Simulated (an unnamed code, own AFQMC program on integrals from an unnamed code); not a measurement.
# ScF2 (doublet): AFQMC on the coupled-cluster ladder as a fragment species, def2-TZVP

How near does AFQMC come to the top of the ladder for ScF2 (doublet)?

Method: def2-TZVP, frozen cores; program: unnamed code, Gaussian basis, and an in-house AFQMC program on its integrals; all values are calculated.

To be run: PBE (unrestricted); CCSD(T) on UHF; r2SCAN (unrestricted); PBE0 (unrestricted); B3LYP (unrestricted); CCSD(T) on UHF; wB97M-V (unrestricted); CCSD(T) on UHF; B2PLYP (unrestricted); Phaseless AFQMC, CISD trial on UHF; Phaseless AFQMC, single-determinant trial on UHF.

**1. What is computed**

The geometry is a PBE0/def2-SVP stationary point (not a proven minimum).

3 atoms, charge 0, spin multiplicity 2.

Atoms are counted from 1 here; the program's logs count them from 0.

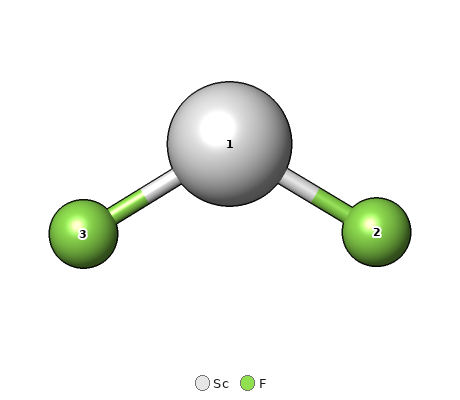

The geometry (scandium white, fluorine green); atoms are numbered from 1 in the order of the file.

**2. PBE (unrestricted)**

Contents of in.yaml:

```yaml
crystal:
  periodic: [false, false, false]
  atoms:
    - {symbol: Sc, position_ang: [-0.000171, -0.574775, -0.028489]}
    - {symbol: F, position_ang: [1.724829, -0.708751, 0.488578]}
    - {symbol: F, position_ang: [-0.791857, -2.063273, -0.675490]}
basis:
  gaussian: {orbitals: def2-TZVP}
magnetization: {spin_polarized: true, initial_magnetization: 1}
hamiltonian: {xc: {name: PBE}}
output: {orbitals: {seedname: orbitals}}
```

On the command line:

```
dft run in.yaml --threads 1 --pin off --events-out ev --progress --plain --max-ram 5632MiB --backend cpu
```

What it wrote:

```text
Functional definition: PBE
  name "PBE"
  cite "Perdew, Burke & Ernzerhof, Phys. Rev. Lett. 77, 3865 (1996) doi:10.1103/PhysRevLett.77.3865"
  parent pbe
  parameter kappa = 0.804
  parameter beta = 0.06672455060314922
  exchange = pbe_x(kappa = kappa, mu = beta*pi^2/3)
  correlation = pbe_c(beta = beta)
760 factors; their error is unknown
mean field evaluation 1: about -26122.0165 eV, gradient 4.3e1 eV
mean field evaluation 2: about -26090.4490 eV, gradient 1.1e2 eV
mean field evaluation 4: about -26128.6686 eV, gradient 4.9e0 eV
mean field evaluation 8: about -26128.7463 eV, gradient 1.4e-1 eV
mean field evaluation 16: about -26128.7094 eV, gradient 2.8e-4 eV
mean field evaluation 32: about -26127.9229 eV, gradient 8.5e-3 eV
mean field evaluation 64: about -26128.5891 eV, gradient 7.7e-1 eV
mean field -26128.70935496 eV, -960.2123581196 hartree, gradient 3.6e-5 eV, S^2 0.750768; 8 other end points of the search recorded, 0 dependent functions left out
reference -26128.70941268 eV, -960.2123602405 hartree; 20, 19 occupied and 87, 88 virtual orbitals, 760 factors
Total energy: -26128.70941268 eV, -960.2123602405 hartree
```

Run time: 12 s. Hardware: 1 thread of AMD EPYC 7R13 (Zen 3), shared host; peak memory 3 GiB.

From the report: ⟨S²⟩ of the determinant 0.751 (pure doublet: 0.75).

**3. CCSD(T) on UHF**

Edit in.yaml of step 2 so:

```diff
@@ -9,3 +9,2 @@
 magnetization: {spin_polarized: true, initial_magnetization: 1}
-hamiltonian: {xc: {name: PBE}}
-output: {orbitals: {seedname: orbitals}}
+correlation: {method: ccsd_t, electrons: outside_noble_gas, hamiltonian_folder: ham}
```

On the command line:

```
dft run in.yaml --threads 1 --pin off --events-out ev --progress --plain --max-ram 16896MiB --backend cuda --devices 0, --max-vram 18GiB
```

What it wrote:

```text
Functional definition: HF
  name "HF"
  cite "Fock, Z. Phys. 61, 126 (1930) doi:10.1007/BF01340294"
  parent pbe
  exchange = exact_x
  correlation = 0
857 factors; integrals over basis functions are off by at most 6.1e-4 eV
mean field evaluation 1: about -26087.5374 eV, gradient 3.6e1 eV
mean field evaluation 2: about -26087.5417 eV, gradient 3.6e1 eV
mean field evaluation 4: about -26092.3794 eV, gradient 2.0e0 eV
mean field evaluation 8: about -26092.4820 eV, gradient 2.0e-1 eV
mean field evaluation 16: about -26091.6320 eV, gradient 2.1e0 eV
mean field evaluation 32: about -26092.4787 eV, gradient 9.8e-1 eV
mean field evaluation 64: about -26091.4368 eV, gradient 2.6e0 eV
mean field evaluation 96: about -26090.1081 eV, gradient 9.0e-1 eV
mean field evaluation 128: about -26089.5952 eV, gradient 2.8e1 eV
mean field evaluation 160: about -26087.8129 eV, gradient 2.9e1 eV
mean field evaluation 192: about -26092.4844 eV, gradient 7.9e-3 eV
mean field -26092.48445324 eV, -958.8811175352 hartree, gradient 1.6e-6 eV, S^2 0.751001; 11 other end points of the search recorded, 0 dependent functions left out
determinant -26092.48445324 eV, -958.8811175352 hartree, with singles and doubles -26107.68687035 eV, -959.4397960596 hartree
determinant -26091.75374570 eV, -958.8542645287 hartree, with singles and doubles -26106.82133134 eV, -959.4079880877 hartree
determinant -26091.71038921 eV, -958.8526712068 hartree, with singles and doubles -26106.79081258 eV, -959.4068665438 hartree
determinant -26090.66137597 eV, -958.8141206815 hartree, with singles and doubles -26105.71606136 eV, -959.3673701650 hartree
determinant -26090.14149752 eV, -958.7950155006 hartree, with singles and doubles -26105.31685633 eV, -959.3526996508 hartree
11 core orbitals not correlated: weight in the atoms' cores, before any rotation towards them, 0.820 or more for the frozen orbitals, at most 0.174 for the correlated occupied ones
reference -26092.48445324 eV, -958.8811175352 hartree; 9, 8 occupied and 87, 88 virtual orbitals, 857 factors
second order -15.41940299 eV of doubles, -0.00000000 eV of singles
cycle   1  -15.20852789 eV  change    -1.8e0 eV  update   3.1e-2
cycle   2  -15.25947446 eV  change   -5.1e-2 eV  update   1.1e-2
cycle   3  -15.25846370 eV  change    1.0e-3 eV  update   7.4e-3
cycle   4  -15.26190590 eV  change   -3.4e-3 eV  update   3.5e-3
cycle   5  -15.26044950 eV  change    1.5e-3 eV  update   2.3e-3
cycle   6  -15.26205100 eV  change   -1.6e-3 eV  update   1.7e-3
cycle   7  -15.26256114 eV  change   -5.1e-4 eV  update   1.1e-3
cycle   8  -15.26199915 eV  change    5.6e-4 eV  update   4.4e-4
cycle   9  -15.26194125 eV  change    5.8e-5 eV  update   1.5e-4
cycle  10  -15.26197710 eV  change   -3.6e-5 eV  update   6.1e-5
cycle  11  -15.26202896 eV  change   -5.2e-5 eV  update   2.7e-5
cycle  12  -15.26203738 eV  change   -8.4e-6 eV  update   1.0e-5
perturbative correction -0.50908540 eV, -0.0187085433 hartree
Total energy: -26108.25557601 eV, -959.4606956073 hartree
```

It took 24 s on 1 × NVIDIA H100 80GB HBM3 with 1 thread of AMD EPYC 7R13 (Zen 3), shared host; peak host memory 3 GiB.

From the report: ⟨S²⟩ of the determinant 0.751 (pure doublet: 0.75); correlation -15.7711 eV; T1 0.021; largest double amplitude 0.02.

This run also writes the integrals to the folder ham.

**4. r2SCAN (unrestricted)**

Edit in.yaml of step 3 so:

```diff
@@ -9,2 +9,2 @@
 magnetization: {spin_polarized: true, initial_magnetization: 1}
-correlation: {method: ccsd_t, electrons: outside_noble_gas, hamiltonian_folder: ham}
+hamiltonian: {xc: {name: r2SCAN}}
```

On the command line:

```
dft run in.yaml --threads 1 --pin off --events-out ev --progress --plain --max-ram 5632MiB --backend cpu
```

What it wrote:

```text
Functional definition: r2SCAN
  name "r2SCAN"
  cite "Furness, Kaplan, Ning, Perdew & Sun, J. Phys. Chem. Lett. 11, 8208 (2020) doi:10.1021/acs.jpclett.0c02405"
  cite "Furness, Kaplan, Ning, Perdew & Sun, J. Phys. Chem. Lett. 11, 9248 (2020) doi:10.1021/acs.jpclett.0c03077"
  parent r2scan
  parameter k0 = 0.174
  parameter k1 = 0.065
  parameter a1 = 4.9479
  exchange = r2scan_x(k0 = k0, k1 = k1, a1 = a1)
  correlation = r2scan_c
760 factors; their error is unknown
mean field evaluation 1: about -26130.9416 eV, gradient 4.2e1 eV
mean field evaluation 2: about -26105.5149 eV, gradient 1.0e2 eV
mean field evaluation 4: about -26136.5726 eV, gradient 4.2e0 eV
mean field evaluation 8: about -26136.6750 eV, gradient 9.7e-2 eV
mean field evaluation 16: about -26136.6405 eV, gradient 2.0e-4 eV
mean field evaluation 32: about -26136.6380 eV, gradient 2.4e-1 eV
mean field -26136.64047274 eV, -960.5038213218 hartree, gradient 9.4e-6 eV, S^2 0.751341; 7 other end points of the search recorded, 0 dependent functions left out
reference -26136.64050428 eV, -960.5038224809 hartree; 20, 19 occupied and 87, 88 virtual orbitals, 760 factors
Total energy: -26136.64050428 eV, -960.5038224809 hartree
```

It took 22 s on 1 thread of AMD EPYC 7R13 (Zen 3), shared host; peak memory 3 GiB.

From the report: ⟨S²⟩ of the determinant 0.751 (pure doublet: 0.75).

**5. PBE0 (unrestricted)**

Edit in.yaml of step 4 so:

```diff
@@ -9,2 +9,3 @@
 magnetization: {spin_polarized: true, initial_magnetization: 1}
-hamiltonian: {xc: {name: r2SCAN}}
+hamiltonian: {xc: {name: PBE0}}
+output: {orbitals: {seedname: orbitals}}
```

Launched as before.

What it wrote:

```text
Functional definition: PBE0
  name "PBE0"
  cite "Adamo & Barone, J. Chem. Phys. 110, 6158 (1999) doi:10.1063/1.478522"
  cite "Perdew, Burke & Ernzerhof, Phys. Rev. Lett. 77, 3865 (1996) doi:10.1103/PhysRevLett.77.3865"
  parent pbe
  parameter a = 0.25
  parameter kappa = 0.804
  parameter beta = 0.06672455060314922
  exchange = (1 - a)*pbe_x(kappa = kappa, mu = beta*pi^2/3) + a*exact_x
  correlation = pbe_c(beta = beta)
865 factors; their error is unknown
mean field evaluation 1: about -26123.9963 eV, gradient 4.1e1 eV
mean field evaluation 2: about -26089.1777 eV, gradient 1.2e2 eV
mean field evaluation 4: about -26129.1144 eV, gradient 3.8e0 eV
mean field evaluation 8: about -26129.1677 eV, gradient 6.1e-2 eV
mean field evaluation 16: about -26129.2851 eV, gradient 4.0e-4 eV
mean field evaluation 32: about -26128.3539 eV, gradient 6.2e0 eV
mean field -26129.28511975 eV, -960.2335170854 hartree, gradient 1.8e-5 eV, S^2 0.750891; 4 other end points of the search recorded, 0 dependent functions left out
reference -26129.28516530 eV, -960.2335187592 hartree; 20, 19 occupied and 87, 88 virtual orbitals, 865 factors
Total energy: -26129.28516530 eV, -960.2335187592 hartree
```

Wall time 4.5 s (1 thread of AMD EPYC 7R13 (Zen 3), shared host); peak memory 3 GiB.

From the report: ⟨S²⟩ of the determinant 0.751 (pure doublet: 0.75).

**6. B3LYP (unrestricted)**

Edit in.yaml of step 5 so:

```diff
@@ -9,3 +9,2 @@
 magnetization: {spin_polarized: true, initial_magnetization: 1}
-hamiltonian: {xc: {name: PBE0}}
-output: {orbitals: {seedname: orbitals}}
+hamiltonian: {xc: {name: B3LYP}}
```

Launched as before.

What it wrote:

```text
Functional definition: B3LYP
  name "B3LYP"
  cite "Stephens, Devlin, Chabalowski & Frisch, J. Phys. Chem. 98, 11623 (1994) doi:10.1021/j100096a001"
  cite "Becke, Phys. Rev. A 38, 3098 (1988) doi:10.1103/PhysRevA.38.3098"
  cite "Lee, Yang & Parr, Phys. Rev. B 37, 785 (1988) doi:10.1103/PhysRevB.37.785"
  cite "Vosko, Wilk & Nusair, Can. J. Phys. 58, 1200 (1980) doi:10.1139/p80-159"
  parameter a0 = 0.2
  parameter ax = 0.72
  parameter ac = 0.81
  exchange = (1 - a0 - ax)*slater_x + ax*b88_x + a0*exact_x
  correlation = (1 - ac)*vwn_rpa_c + ac*lyp_c
865 factors; their error is unknown
mean field evaluation 1: about -26134.5957 eV, gradient 4.3e1 eV
mean field evaluation 2: about -26090.9687 eV, gradient 1.3e2 eV
mean field evaluation 4: about -26140.0451 eV, gradient 4.9e0 eV
mean field evaluation 8: about -26140.2209 eV, gradient 1.1e-1 eV
mean field evaluation 16: about -26140.2210 eV, gradient 3.8e-4 eV
mean field evaluation 32: about -26140.0365 eV, gradient 8.2e-1 eV
mean field -26140.22103006 eV, -960.6354043765 hartree, gradient 1.2e-5 eV, S^2 0.750551; 4 other end points of the search recorded, 0 dependent functions left out
reference -26140.22126233 eV, -960.6354129121 hartree; 20, 19 occupied and 87, 88 virtual orbitals, 865 factors
Total energy: -26140.22126233 eV, -960.6354129121 hartree
```

Wall time 4.8 s (1 thread of AMD EPYC 7R13 (Zen 3), shared host); peak memory 3 GiB.

From the report: ⟨S²⟩ of the determinant 0.751 (pure doublet: 0.75).

**7. CCSD(T) on UHF**

Edit in.yaml of step 6 so:

```diff
@@ -7,4 +7,4 @@
 basis:
-  gaussian: {orbitals: def2-TZVP}
+  gaussian: {orbitals: def2-TZVPP}
 magnetization: {spin_polarized: true, initial_magnetization: 1}
-hamiltonian: {xc: {name: B3LYP}}
+correlation: {method: ccsd_t, electrons: outside_noble_gas}
```

On the command line:

```
dft run in.yaml --threads 1 --pin off --events-out ev --progress --plain --max-ram 16896MiB --backend cuda --devices 0, --max-vram 18GiB
```

What it wrote:

```text
Functional definition: HF
  name "HF"
  cite "Fock, Z. Phys. 61, 126 (1930) doi:10.1007/BF01340294"
  parent pbe
  exchange = exact_x
  correlation = 0
854 factors; integrals over basis functions are off by at most 1.0e-3 eV
mean field evaluation 1: about -26087.6190 eV, gradient 3.6e1 eV
mean field evaluation 2: about -26087.6319 eV, gradient 3.6e1 eV
mean field evaluation 4: about -26092.4963 eV, gradient 2.0e0 eV
mean field evaluation 8: about -26092.6019 eV, gradient 2.1e-1 eV
mean field evaluation 16: about -26091.7361 eV, gradient 2.1e0 eV
mean field evaluation 32: about -26092.6048 eV, gradient 5.2e-2 eV
mean field evaluation 64: about -26092.2883 eV, gradient 7.6e0 eV
mean field evaluation 96: about -26087.9472 eV, gradient 1.3e1 eV
mean field evaluation 128: about -26085.1658 eV, gradient 1.5e1 eV
mean field evaluation 160: about -26091.8450 eV, gradient 5.8e-1 eV
mean field evaluation 192: about -26090.0384 eV, gradient 2.2e0 eV
mean field evaluation 224: about -26092.5706 eV, gradient 1.1e0 eV
mean field evaluation 256: about -26090.1160 eV, gradient 1.7e0 eV
mean field evaluation 288: about -26090.2698 eV, gradient 5.0e-4 eV
mean field -26092.60532333 eV, -958.8855594294 hartree, gradient 2.6e-6 eV, S^2 0.750915; 11 other end points of the search recorded, 0 dependent functions left out
determinant -26092.60532333 eV, -958.8855594294 hartree, with singles and doubles -26107.90209352 eV, -959.4477053652 hartree
determinant -26091.85755269 eV, -958.8580793650 hartree, with singles and doubles -26107.03583758 eV, -959.4158710465 hartree
determinant -26091.81582439 eV, -958.8565458784 hartree, with singles and doubles -26107.00238045 eV, -959.4146415196 hartree
determinant -26090.76127217 eV, -958.8177917991 hartree, with singles and doubles -26105.92739134 eV, -959.3751363986 hartree
determinant -26090.26981805 eV, -958.7997311934 hartree, with singles and doubles -26105.56782315 eV, -959.3619225114 hartree
11 core orbitals not correlated: weight in the atoms' cores, before any rotation towards them, 0.821 or more for the frozen orbitals, at most 0.173 for the correlated occupied ones
reference -26092.60532333 eV, -958.8855594294 hartree; 9, 8 occupied and 106, 107 virtual orbitals, 854 factors
second order -15.51735463 eV of doubles, -0.00000000 eV of singles
cycle   1  -15.29888537 eV  change    -1.6e0 eV  update   3.2e-2
cycle   2  -15.35072819 eV  change   -5.2e-2 eV  update   1.1e-2
cycle   3  -15.34895814 eV  change    1.8e-3 eV  update   7.9e-3
cycle   4  -15.35312106 eV  change   -4.2e-3 eV  update   3.8e-3
cycle   5  -15.35197220 eV  change    1.1e-3 eV  update   2.5e-3
cycle   6  -15.35320174 eV  change   -1.2e-3 eV  update   1.8e-3
cycle   7  -15.35367713 eV  change   -4.8e-4 eV  update   1.2e-3
cycle   8  -15.35339645 eV  change    2.8e-4 eV  update   4.9e-4
cycle   9  -15.35327403 eV  change    1.2e-4 eV  update   1.8e-4
cycle  10  -15.35332290 eV  change   -4.9e-5 eV  update   7.7e-5
cycle  11  -15.35338854 eV  change   -6.6e-5 eV  update   3.6e-5
cycle  12  -15.35338966 eV  change   -1.1e-6 eV  update   1.6e-5
perturbative correction -0.52811019 eV, -0.0194076916 hartree
Total energy: -26108.48682319 eV, -959.4691937842 hartree
```

Wall time 27 s (1 × NVIDIA H100 80GB HBM3 with 1 thread of AMD EPYC 7R13 (Zen 3), shared host); peak host memory 3 GiB.

From the report: ⟨S²⟩ of the determinant 0.751 (pure doublet: 0.75); correlation -15.8815 eV; T1 0.022; largest double amplitude 0.01.

**8. wB97M-V (unrestricted)**

Edit in.yaml of step 7 so:

```diff
@@ -7,4 +7,5 @@
 basis:
-  gaussian: {orbitals: def2-TZVPP}
+  gaussian: {orbitals: def2-TZVP}
 magnetization: {spin_polarized: true, initial_magnetization: 1}
-correlation: {method: ccsd_t, electrons: outside_noble_gas}
+hamiltonian: {xc: {name: wB97M-V}}
+output: {orbitals: {seedname: orbitals}}
```

On the command line:

```
dft run in.yaml --threads 1 --pin off --events-out ev --progress --plain --max-ram 5632MiB --backend cpu
```

What it wrote:

```text
Functional definition: wB97M-V
  name "wB97M-V"
  cite "Mardirossian & Head-Gordon, J. Chem. Phys. 144, 214110 (2016) doi:10.1063/1.4952647"
  cite "Becke, J. Chem. Phys. 107, 8554 (1997) doi:10.1063/1.475007"
  cite "Vydrov & Van Voorhis, J. Chem. Phys. 133, 244103 (2010) doi:10.1063/1.3521275"
  # Of w^i u^j: cxij and so on, Table III.
  parameter omega = 0.3/bohr
  parameter cx = 0.15
  parameter cx01 = 1.007
  parameter cx10 = 0.259
  parameter css00 = 0.443
  parameter css04 = -1.437
  parameter css10 = -4.535
  parameter css20 = -3.390
  parameter css43 = 4.278
  parameter cos00 = 1.000
  parameter cos10 = 1.358
  parameter cos20 = 2.924
  parameter cos21 = -8.812
  parameter cos60 = -1.390
  parameter cos61 = 9.142
  parameter b = 6.0
  parameter c = 0.01
  gx(w, u) = 1 - cx + cx01*u + cx10*w
  gss(w, u) = css00 + css04*u^4 + css10*w + css20*w^2 + css43*w^4*u^3
  gos(w, u) = cos00 + cos10*w + (cos20 + cos21*u)*w^2 + (cos60 + cos61*u)*w^6
  exchange = spin_sum(e_x_unif_sr(omega)*gx(b97_w, b97_u_x)) + cx*exact_x_sr(omega) + exact_x_lr(omega)
  correlation = spin_sum(e_c_pw_mod_same_spin*gss(b97_w, b97_u_same))
      + integral(e_c_pw_mod_opposite_spin*gos(b97_w_opposite, b97_u_opposite)) + vv10(b, c)
829 factors; their error is unknown
152 factors; integrals over basis functions are off by at most 1.2e-4 eV
mean field evaluation 1: about -26130.6465 eV, gradient 4.2e1 eV
mean field evaluation 2: about -26118.8016 eV, gradient 8.1e1 eV
mean field evaluation 4: about -26136.9577 eV, gradient 2.1e0 eV
mean field evaluation 8: about -26137.0172 eV, gradient 1.5e-1 eV
mean field evaluation 16: about -26137.0820 eV, gradient 7.2e-3 eV
mean field evaluation 32: about -26136.9619 eV, gradient 9.6e-1 eV
mean field -26137.08195203 eV, -960.5200453866 hartree, gradient 1.5e-5 eV, S^2 0.750453; 4 other end points of the search recorded, 0 dependent functions left out
reference -26137.08201054 eV, -960.5200475370 hartree; 20, 19 occupied and 87, 88 virtual orbitals, 829 factors
Total energy: -26137.08201054 eV, -960.5200475370 hartree
```

Run time: 32 s. Hardware: 1 thread of AMD EPYC 7R13 (Zen 3), shared host; peak memory 3 GiB.

From the report: ⟨S²⟩ of the determinant 0.750 (pure doublet: 0.75).

**9. CCSD(T) on UHF**

Edit in.yaml of step 8 so:

```diff
@@ -7,5 +7,4 @@
 basis:
-  gaussian: {orbitals: def2-TZVP}
+  gaussian: {orbitals: "def2-QZVPP.json"}
 magnetization: {spin_polarized: true, initial_magnetization: 1}
-hamiltonian: {xc: {name: wB97M-V}}
-output: {orbitals: {seedname: orbitals}}
+correlation: {method: ccsd_t, electrons: outside_noble_gas}
```

On the command line:

```
dft run in.yaml --threads 1 --pin off --events-out ev --progress --plain --max-ram 16896MiB --backend cuda --devices 0, --max-vram 18GiB
```

What it wrote:

```text
Functional definition: HF
  name "HF"
  cite "Fock, Z. Phys. 61, 126 (1930) doi:10.1007/BF01340294"
  parent pbe
  exchange = exact_x
  correlation = 0
1343 factors; integrals over basis functions are off by at most 9.2e-4 eV
mean field evaluation 1: about -26088.2304 eV, gradient 3.6e1 eV
mean field evaluation 2: about -26088.2328 eV, gradient 3.6e1 eV
mean field evaluation 4: about -26093.1238 eV, gradient 2.1e0 eV
mean field evaluation 8: about -26093.2320 eV, gradient 2.1e-1 eV
mean field evaluation 16: about -26092.3618 eV, gradient 2.3e0 eV
mean field evaluation 32: about -26092.2776 eV, gradient 9.5e0 eV
mean field evaluation 64: about -26091.2215 eV, gradient 1.1e1 eV
mean field evaluation 96: about -26092.4276 eV, gradient 2.7e0 eV
mean field evaluation 128: about -26092.4328 eV, gradient 2.8e0 eV
mean field evaluation 160: about -26092.4985 eV, gradient 2.5e-2 eV
mean field evaluation 192: about -26090.7844 eV, gradient 1.3e0 eV
mean field -26093.23566333 eV, -958.9087239971 hartree, gradient 2.1e-6 eV, S^2 0.750918; 11 other end points of the search recorded, 0 dependent functions left out
determinant -26093.23566333 eV, -958.9087239971 hartree, with singles and doubles -26109.96127446 eV, -959.5233788688 hartree
determinant -26092.49850666 eV, -958.8816339890 hartree, with singles and doubles -26109.12676597 eV, -959.4927112476 hartree
determinant -26092.45556829 eV, -958.8800560329 hartree, with singles and doubles -26109.09088613 eV, -959.4913926878 hartree
determinant -26091.41553885 eV, -958.8418356560 hartree, with singles and doubles -26108.04998687 eV, -959.4531403456 hartree
determinant -26090.90864818 eV, -958.8232077676 hartree, with singles and doubles -26107.66332391 eV, -959.4389307438 hartree
11 core orbitals not correlated: weight in the atoms' cores, before any rotation towards them, 0.820 or more for the frozen orbitals, at most 0.174 for the correlated occupied ones
reference -26093.23566333 eV, -958.9087239971 hartree; 9, 8 occupied and 187, 188 virtual orbitals, 1343 factors
second order -16.91625256 eV of doubles, -0.00000000 eV of singles
cycle   1  -16.57481557 eV  change    -1.6e0 eV  update   3.3e-2
cycle   2  -16.63690300 eV  change   -6.2e-2 eV  update   1.2e-2
cycle   3  -16.63420095 eV  change    2.7e-3 eV  update   8.2e-3
cycle   4  -16.63619987 eV  change   -2.0e-3 eV  update   4.1e-3
cycle   5  -16.63642524 eV  change   -2.3e-4 eV  update   2.7e-3
cycle   6  -16.63797608 eV  change   -1.6e-3 eV  update   2.0e-3
cycle   7  -16.63720370 eV  change    7.7e-4 eV  update   1.3e-3
cycle   8  -16.63766984 eV  change   -4.7e-4 eV  update   5.7e-4
cycle   9  -16.63770054 eV  change   -3.1e-5 eV  update   2.4e-4
cycle  10  -16.63763355 eV  change    6.7e-5 eV  update   1.1e-4
cycle  11  -16.63771544 eV  change   -8.2e-5 eV  update   5.1e-5
cycle  12  -16.63771499 eV  change    4.5e-7 eV  update   2.2e-5
cycle  13  -16.63770624 eV  change    8.8e-6 eV  update   8.5e-6
perturbative correction -0.61563850 eV, -0.0226242975 hartree
Total energy: -26110.48900807 eV, -959.5427727215 hartree
```

It took 29 s on 1 × NVIDIA H100 80GB HBM3 with 1 thread of AMD EPYC 7R13 (Zen 3), shared host; peak host memory 3 GiB.

From the report: ⟨S²⟩ of the determinant 0.751 (pure doublet: 0.75); correlation -17.2533 eV; T1 0.021; largest double amplitude 0.01.

[end of part 1 of 2]
